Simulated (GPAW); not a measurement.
Consider LiCuO2 (Pnnm).

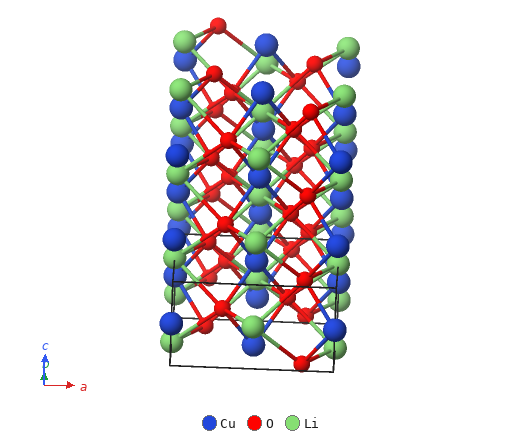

The structure (copper blue, oxygen red, lithium green). Bonds to atoms that aren't drawn are left out. 1×2×3 cells are drawn. Some periodic images of atoms are drawn too.

```
Cu O Li
1.0
     5.14939    0.00000    0.00000
     0.00000    5.33808    0.00000
     0.00000    0.00000    2.75618
Cu O Li
2 4 2
Direct
  0.50000 0.50000 0.00000
  0.00000 0.00000 0.50000
  0.30360 0.35641 0.50000
  0.80360 0.14358 0.00000
  0.69640 0.64358 0.50000
  0.19640 0.85642 0.00000
  0.50000 0.00000 0.50000
  0.00000 0.50000 0.00000
```

Absorber: atom 7, with 2 O at 2.15 Å and 4 O at 2.22 Å (distorted octahedral, site symmetry 2/m). Method: GPAW, LDA, full core hole (charged cell), 16-atom cell with 5.5 Å between holes, 4×4×4 k points, dipole transitions, Gaussian full width 0.9 eV up to 4 eV, rising linearly to 3.5 eV at 25 eV.

Question: Predict the near-edge structure at the Li K edge.

Main maxima up to 24 eV above the zero (height): 6.3 eV (4.15), 9.6 eV (1.78) and 13.9 eV (0.98). A K edge sees empty p states on the absorber. The total-energy difference plus the lowest empty eigenvalue puts the zero at 52.32 eV. The tabulated edge of the element is 54.7 eV. The functional and the charged cell's background leave an error in such absolute values: in the free atom LDA prices this hole 1.0 eV below PBE (computed apart), and PBE is itself good to a few eV.

The Li K spectrum (energy from the lowest empty level; intensity scaled to a mean of 1 over the first 20 eV; polarised curves are means over the symmetry-equivalent atoms):

| E (eV) | isotropic | ε ∥ x | ε ∥ y | ε ∥ z |
| --- | --- | --- | --- | --- |
| -2.0 | 0.00 | 0.00 | 0.00 | 0.00 |
| -0.5 | 0.01 | 0.02 | 0.01 | 0.01 |
| 1.0 | 0.04 | 0.03 | 0.02 | 0.06 |
| 2.5 | 0.00 | 0.00 | 0.00 | 0.00 |
| 4.0 | 0.03 | 0.03 | 0.02 | 0.05 |
| 5.5 | 2.69 | 1.39 | 1.21 | 5.46 |
| 7.0 | 3.08 | 4.32 | 3.65 | 1.27 |
| 8.5 | 1.48 | 1.81 | 1.90 | 0.72 |
| 10.0 | 1.70 | 1.76 | 2.23 | 1.10 |
| 11.5 | 0.93 | 0.94 | 0.97 | 0.88 |
| 13.0 | 0.91 | 0.67 | 0.74 | 1.32 |
| 14.5 | 0.94 | 0.58 | 0.86 | 1.37 |
| 16.0 | 0.70 | 0.62 | 0.66 | 0.82 |
| 17.5 | 0.45 | 0.51 | 0.36 | 0.49 |
| 19.0 | 0.33 | 0.44 | 0.24 | 0.32 |
| 20.5 | 0.29 | 0.41 | 0.25 | 0.22 |
| 22.0 | 0.30 | 0.40 | 0.29 | 0.20 |
| 23.5 | 0.34 | 0.41 | 0.33 | 0.27 |
| 25.0 | 0.35 | 0.37 | 0.35 | 0.34 |
| 26.5 | 0.40 | 0.34 | 0.45 | 0.41 |
| 28.0 | 0.49 | 0.35 | 0.58 | 0.54 |
| 29.5 | 0.55 | 0.41 | 0.59 | 0.64 |
| 31.0 | 0.56 | 0.49 | 0.55 | 0.64 |

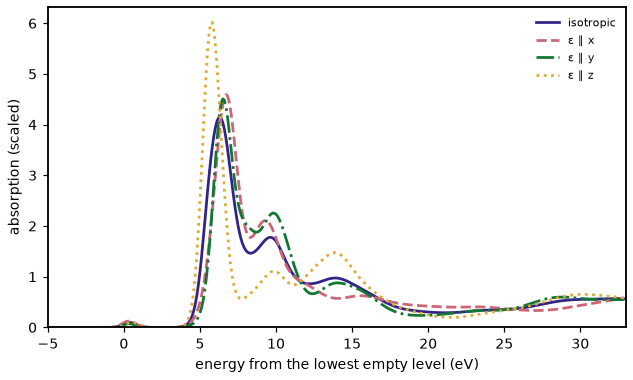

The Li K edge.

The hole lies in one spin channel, while the script sums the empty states of both and takes the lower zero; where the two channels are split, this blurs and shifts the curve. The starting moments shrank to 0.00 μB or less, so this is hardly a magnetic state. The holes are only 5.5 Å apart, so the shape is probably not converged with cell size; no larger cell was run here. The mesh is coarse (0.36 Å⁻¹ between points), so small maxima may be mesh ripples. Lifetime broadening is put in by hand, and intensities beyond about 20 eV depend on it and on the partial waves; weight that the partial waves miss at high energy is lost. The structure is a computed Materials Project entry and may be a hypothetical form.

Run times and hardware (GPAW, LDA, spin-polarised, LiCuO2, cutoff 500 eV), all on 4 MPI ranks of Intel Xeon Platinum 8488C (Sapphire Rapids), shared host:

| run | atoms | k-mesh | spectrum's k-mesh | empty bands | core hole | wall time |
| --- | --- | --- | --- | --- | --- | --- |
| SCF | 8 | 4×4×7 | – | – | – | 35 s |
| core-level spectrum | 16 | 3×3×3 | 4×4×4 | 93 | FCH | 3.4 min |

[Banner, clock and machine lines of the logs are left out without a mark of their own.]

[Logs are printed without paths, hosts, clocks, repeated set-up lines and the standing remarks that a program may print on its own settings, such as how far it seeks lower states.]

[Hosts, paths, dates, database ids (printed as entryN), source tags and the programs' standing remarks are cut or masked in the printed files.]

[Lists of maxima count a maximum above −3 eV only where it reaches 4 % of the highest in the window and stands out from its surroundings by 2 % of it (1.5 % where it reaches 55 %); shoulders and weaker maxima are passed over, and of the rest the first, up to two pre-edge ones and the few strongest are named.]
